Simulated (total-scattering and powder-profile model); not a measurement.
# Preferred orientation in the powder pattern of SrMgF₄

SrMgF₄, orthorhombic, space group Cmc2₁ (No. 36); a = 3.937 Å, b = 14.488 Å and c = 5.638 Å. The lines were simulated for Cu Kα₁ and Kα₂ radiation, once for crystallites that point in all directions alike and once for a sample with a preferred orientation. Lines that stand closer than their width are drawn as one, and each pattern is scaled to its own strongest.

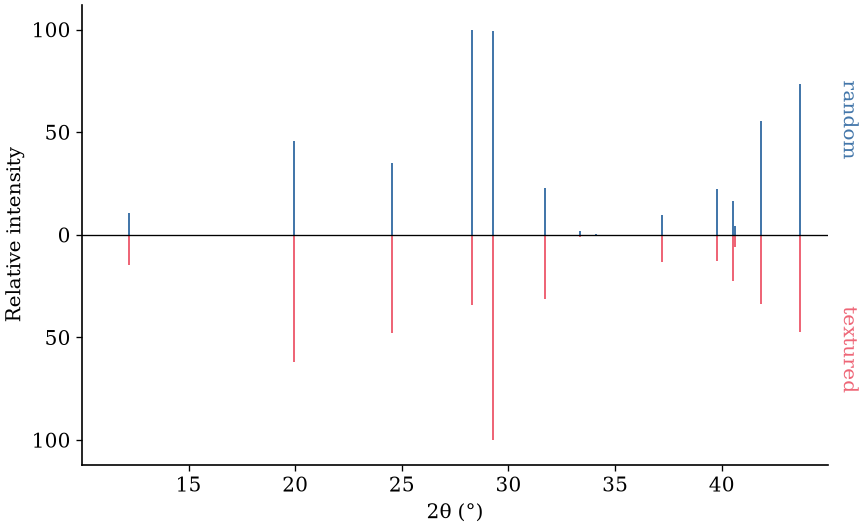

The clearest sign is the peak at 28.3°, (111): 100 % of the strongest in the random powder, 34 % in the textured one. The texture follows the March–Dollase function with parameter 1.5, over 1: crystallites lie mostly with (100) planes standing on the sample's surface, as needles do, and reflections of planes near to (100) lose. All lines stay in place. Only the intensities mislead, for instance when they are used to find atomic positions or phase fractions.
